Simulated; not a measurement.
# GdCuSi: which moments are parallel?

GdCuSi (space group P6₃/mmc, No. 194). Collinear spins, PBEsol+U. Arrows show the moments; their direction in space is only a way to draw them. Other atoms are drawn small. Thin lines mark a cell that repeats in the calculation.

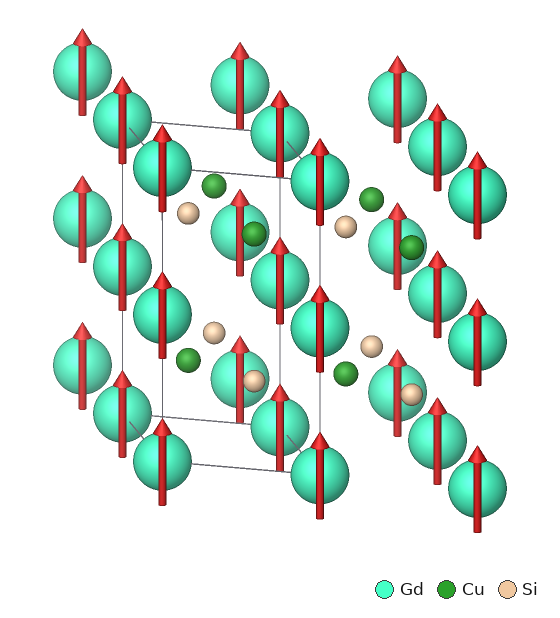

The Gd atoms carry 7.09 μB each, as the program attributes them to the atoms. All Gd moments point the same way: the order is ferromagnetic. Whether this order is the lowest in energy takes runs of other orders to tell.

The run (SCF, PBEsol+U, spin-polarised, GdCuSi, 6 atoms, k-mesh 10×10×6, cutoff 420 eV) took 48 s on 4 threads of Arm Neoverse V1, shared host.
